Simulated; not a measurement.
# V_N (+3) in a 96-atom cell of AlN (P6_3mc), part 2 of 2

Aim: the structure, spin and electronic states of V_N in AlN (P6_3mc) with charge +3. The model is a cell of 96 host atoms with 1 N taken out.

Plane-wave PAW DFT, r2SCAN; relaxation and single points of a defect supercell at fixed charge in a uniform background.

So far: Set-up; Relaxation, r2SCAN.

**3. Single point**

Level of this step: plane-wave PAW DFT, r2SCAN; single point of a charged defect supercell on the structure relaxed with r2SCAN; PAW set soft_1.

Defect states can disperse in a cell of this size, so the energy is taken again at a 2×2×2 shifted mesh, on the relaxed structure. This run also reports how far each state near the gap is spread.

The sampling is now a 2×2×2 shifted mesh.

Contents of qp3.point/input.yaml:

```yaml
crystal:
  checkpoint: "../qp3.relax.run"
  host: checkpoint
total_charge: 3
basis:
  ecutwfc: 500
  xc_grid: 2
hamiltonian:
  xc: r2scan
  pseudopotentials: { kind: paw, paw: { folder: soft_1 } }
kpoints:
  mp_grid: { grid: [2, 2, 2], shift: [0.5, 0.5, 0.5] }
scf:
  occupations: { method: fermi_dirac, width: 0.01 }
  max_iter: 60
output:
  forces: true
  eigenvalues: true
  charged_corrections:
    epsilon: [4.49, 4.49, 4.72]
    static_epsilon: [8.15, 8.15, 9.65]
    defect_position: [0.666667, 0.5, 0.440398]
  eigenstates: { localisation: true }
  populations: true
  band_densities: [{ bands: [v1, v1] }, { bands: [c1, c1] }]
  write_density: true
  write_potential: true
  volumetric_format: npy
  elf: true
checkpoint:
  read: "../qp3.relax.run"
  write: "../qp3.point.run"
  compress: false
  write_wavefunctions: false
  write_every: 100000
```

On the command line:

```
$ dft run input.yaml --threads 8 --pin off --max-ram 15073MiB --backend cpu --events-out ev --progress --plain --runs-dir out
```

Numbers of over 12 decimals in the logs are rounded to 6 here.

Log:

```text
[...]
Warning: at least one further symmetry operation maps every atom of the structure, as the run holds it, onto an atom to within 2.60e-5 (fractional), and is not used: no operation is sought that the atoms, as the run holds them, miss by more than 2.00e-5, [...]
crystal.checkpoint: the structure is that of <dir>, a `relax` run, at its step 8: its result, under r2scan at a charge of 3 e; 95 atoms read, 0 with a starting moment; crystal.structure_sha256 for this input is
[...]
Crystal: 95 atoms, lattice volume = 998.542 Å³
Basis set: ecut = 500 eV, 25363 PW (Γ), exchange–correlation on 160×160×150 points (8 copies of the dense FFT grid, shifted against one another)
Bands: 283, of which v1, the nominal top of the filled ones, is band 188 counted from 1 (187 counted from 0)
Symmetry: 1 space group operations
[...]
k-points: 4 of 8 (time reversal used)
[...]
SCF iter   5: F=-44202.545866 eV  HF=-44202.545866 eV  |F-HF|=4.27e-8  |Δ(HF+E_count)|=   7.60e-8  Δρ=2.59e-6  dr2=6.75e-8  dr2_τ=1.05e-8  ethr=2.66e-11  ⟨swp⟩=12.5  Hψ=7304  notcnv=0
SCF 1 converged in 5 iterations: F = -44202.545866 eV  dr2 = 6.75e-8
[...]
SCF converged after 5 iterations
Free energy (F): -44202.545866 eV
[...]
Internal energy: -44202.545866 eV  (E = F + TS)
E sigma→0 (E₀):  -44202.545866 eV
Fermi energy:    7.844940 eV
[...]
--- Forces (eV/Å), atoms counted from 1 ---
  atom   1  Al    -0.00091531    -0.00662199     0.00152158
  atom   2  Al    -0.00042173    -0.00573807    -0.00148878
  [... 49 atoms left out ...]
  atom  52  Al    -0.00013876    -0.00573151    -0.00729590
  [... 5 atoms left out ...]
  atom  58  N      0.00076169     0.00686648     0.00134439
  [... 11 atoms left out ...]
  atom  70  N      0.00068420     0.01008274    -0.00100924
  [... 3 atoms left out ...]
  atom  74  Al    -0.00138577    -0.00125263    -0.00648528
  [... 2 atoms left out ...]
  atom  77  Al    -0.00381115     0.00660793    -0.00657891
  atom  78  Al     0.00316992     0.00634392    -0.00728422
  [... 3 atoms left out ...]
  atom  82  N      0.00043120     0.00220990    -0.00013497
  atom  83  N      0.00157047     0.00220838     0.00087877
  [... 10 atoms left out ...]
  atom  94  N      0.00370657     0.00265859     0.00317797
  atom  95  N     -0.00179559     0.00253923     0.00271636
  max |Σ_I F_I| component: 1.08e-2 eV/Å
[...]
F Makov-Payne    = n/a  (the rows are of the electrons' constant alone; dft place-levels tells what screens the charge)
[...]
--- Band table (eV) ---
[...]
[... further k-points left out ...]
--- Löwdin populations: 95 sites ---
  site symbol       q [e]
     0     Al      1.8418
     1     Al      1.8436
  [... 49 atoms left out ...]
    51     Al      1.8199
  [... 5 atoms left out ...]
    57      N      6.0569
  [... 11 atoms left out ...]
    69      N      6.0337
  [... 3 atoms left out ...]
    73     Al      1.8393
  [... 2 atoms left out ...]
    76     Al      1.8199
    77     Al      1.8198
  [... 3 atoms left out ...]
    81      N      6.0568
    82      N      6.0568
  [... 10 atoms left out ...]
    93      N      6.0336
    94      N      6.0336
  spilling = 0.008359 (of n_electrons = 376.000000)
--- Band densities, each state counted as filled ---
  window                                       electrons  max residual (eV)  cut levels
  bands: [v1, v1]                               2.000000             2.8e-9           0
  bands: [c1, c1]                               2.000000             3.3e-4           0
```

Run time: 61 s. Hardware: 8 threads of Arm Neoverse V2, shared host; peak memory 6.4 GiB.

Under r2SCAN at a 2×2×2 shifted mesh the largest force component on this structure is 0.01 eV/Å.

States next to the filling edge at the first k-point, on the run's own zero (eigenstates.tsv). The participation number counts the atoms that a state is spread over, of 95; bands count from 0.

| spin | band | energy (eV) | occupation | participation | largest share on | share |
| --- | --- | --- | --- | --- | --- | --- |
| both | 182 | 6.420 | 2.00 | 52.4 | N44 | 0.03 |
| both | 183 | 6.426 | 2.00 | 44.8 | N68 | 0.05 |
| both | 184 | 6.452 | 2.00 | 43.2 | N20 | 0.07 |
| both | 185 | 6.590 | 2.00 | 42.7 | N20 | 0.05 |
| both | 186 | 6.602 | 2.00 | 41.5 | N44 | 0.04 |
| both | 187 | 6.647 | 2.00 | 47.7 | N8 | 0.04 |
| both | 188 | 9.070 | 0.00 | 10.3 | Al77 | 0.17 |
| both | 189 | 12.063 | 0.00 | 12.6 | Al52 | 0.22 |
| both | 190 | 12.158 | 0.00 | 10.8 | Al77 | 0.20 |
| both | 191 | 12.219 | 0.00 | 39.2 | Al52 | 0.07 |
| both | 192 | 12.445 | 0.00 | 26.8 | Al74 | 0.14 |

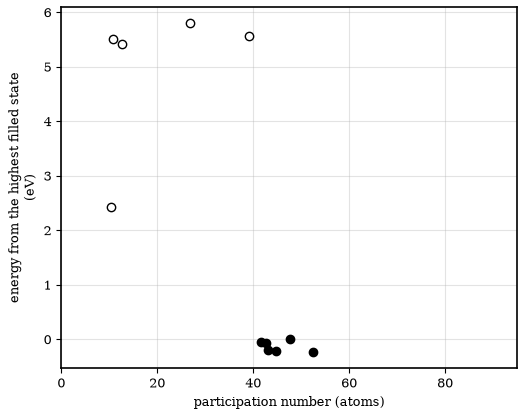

States next to the filling edge at the first k-point: energy against spread. Filled marks are occupied, open marks empty.

Under r2SCAN at the first k-point of a 2×2×2 shifted mesh, the highest filled state is spread over 48 of 95 atoms, and the lowest empty one, 2.42 eV above it, is spread over 10 of 95 atoms.

Löwdin populations of the atoms near the centre, and their excess over far atoms of the same element, which can also hold differences between inequivalent host sites (the log counts sites from 0):

| atom | distance from the centre (Å) | electrons | excess |
| --- | --- | --- | --- |
| Al77 | 2.30 | 1.820 | -0.024 |
| Al78 | 2.30 | 1.820 | -0.024 |
| Al52 | 2.31 | 1.820 | -0.024 |
| Al74 | 2.55 | 1.839 | -0.004 |
| N94 | 3.09 | 6.034 | -0.022 |
| N95 | 3.09 | 6.034 | -0.022 |
| N82 | 3.09 | 6.057 | 0.001 |
| N70 | 3.09 | 6.034 | -0.022 |

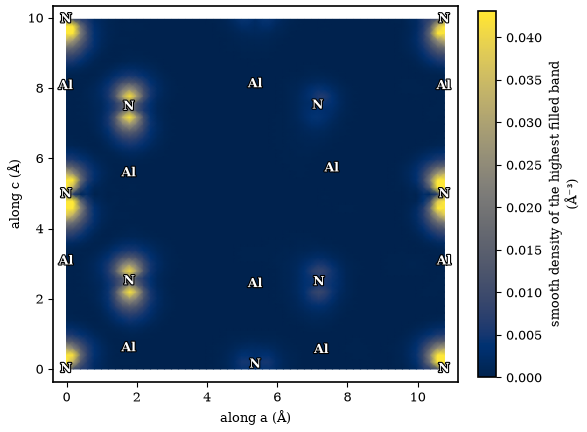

Smooth density of the highest filled band in the ac plane at fractional y = 0.500, through the centre, with atoms of Al and N within 0.45 Å of it.

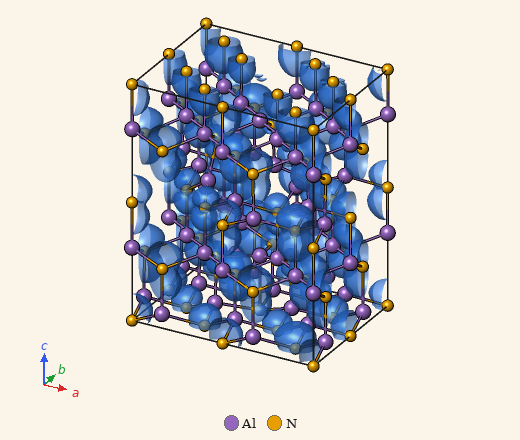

Surface of smooth density of the highest filled band = 0.0041 Å⁻³, which holds about 70 % of the integral of its size.

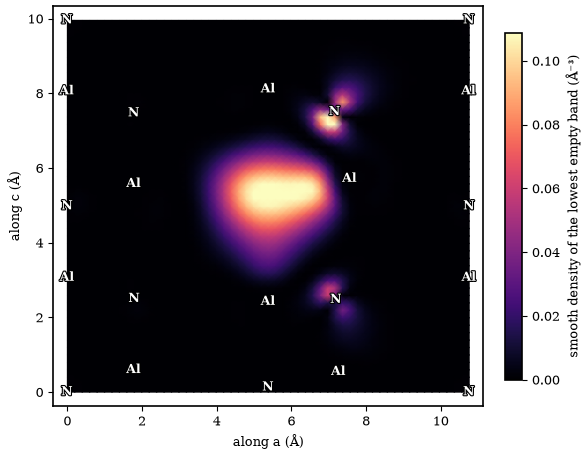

Smooth density of the lowest empty band in the ac plane at fractional y = 0.500, through the centre, with atoms of Al and N within 0.45 Å of it.

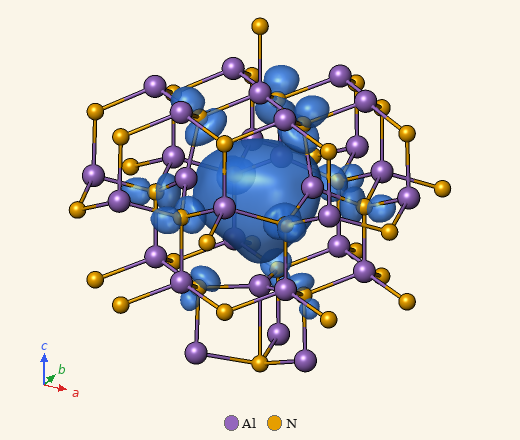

Surface of smooth density of the lowest empty band = 0.014 Å⁻³, which holds about 70 % of the integral of its size. Atoms within 5.5 Å of the centre are drawn.

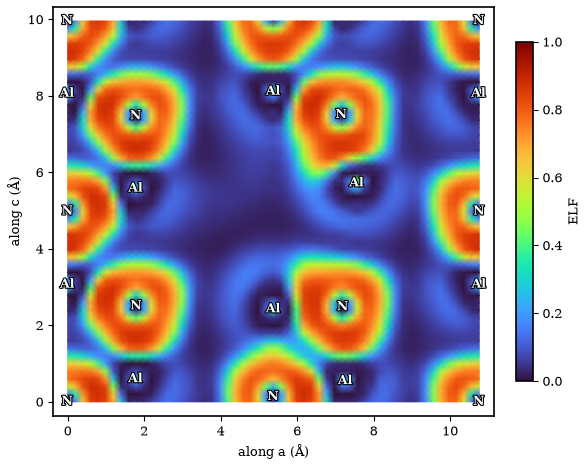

ELF in the ac plane at fractional y = 0.500, through the centre, with atoms of Al and N within 0.45 Å of it. It is the smooth field of the valence electrons, not physical close to the nuclei.

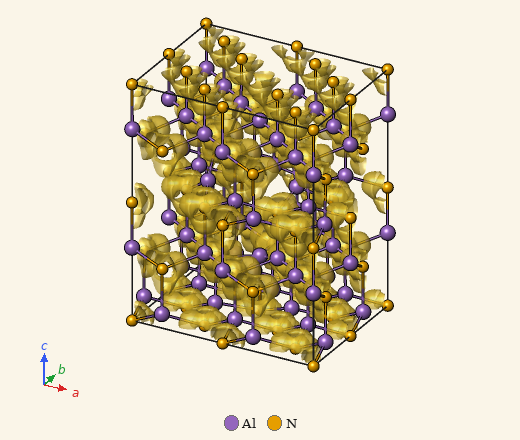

Surface of ELF = 0.81.

From the caveats of place-levels on the r2SCAN run of this state at a 2×2×2 shifted mesh, each cut to its opening words:

- charge +3: it parts from the run that its charge is read beside by 3 carriers, of which the mean alone is read, by its potential at epsilon [4.49, 4.49, 4.72], taken for [...]
- charge +3: the far atoms show a dipole or second moment of the defect's charge, for which the correction takes or leaves out 0.1 eV: further moments aren't read, and the [...]
- charge +3: its displacements don't fall off away from the defect: farther atoms stand 0.016 Å off the host's places

**4. Outcome**

| Quantity | Value |
| --- | --- |
| charge | +3 |
| total moment | none, the run has no spin polarisation |
| energy gained in the first finished relaxation of this state as set up | 5.03 eV, from the randomly displaced start |
| largest displacement from the ideal sites | 0.65 Å |
| atoms nearest to the centre | Al 2.30, Al 2.30, Al 2.31, Al 2.55, N 3.09, N 3.09, N 3.09, N 3.09, N 3.09, N 3.10, N 3.11, N 3.11, N 3.11, N 3.12 Å |
| highest filled state at the first k-point | spread over 48 of 95 atoms |
| lowest empty state at the first k-point | 2.42 eV above it, spread over 10 of 95 atoms |

In words: At charge +3 the cell relaxes by 5.03 eV from its start (a figure that depends in part on that start) in its first finished relaxation; after the last one (r2SCAN) atoms stand up to 0.65 Å from the ideal sites; at the first k-point the highest filled state is spread over 48 of 95 atoms and the lowest empty one lies 2.42 eV above it. place-levels (r2SCAN) holds charge +3 at 0 μB, and puts (+3/+2) at -0.02 eV above the valence top, with a gap of 4.87 eV. The energy fell by 5.027 eV from the randomly displaced start; against the sites as typed, Al74 ends farthest off, by 0.65 Å, once the mean shift is taken out. Against a neutral run at the same places, place-levels reads the difference in charge as narrow (1.53 Å where it is widest against the cell, wide from 1.61 Å); the carrier so read can be that of either run. What this leaves open: r2SCAN makes the gap too small and tends to spread out bound carriers.

[Logs are printed without paths, hosts, clocks, repeated set-up lines and the standing remarks that a program may print on its own settings, such as how far it seeks lower states.]

[Hosts, paths, dates, database ids (printed as entryN), source tags and the programs' standing remarks are cut or masked in the printed files.]

[A defect's name tells the site on which it was built; relaxed atoms can leave that site.]

[For some hosts the program warned that the k-mesh of the response run may be too coarse for force constants and the static dielectric constant; such warnings are not shown here.]
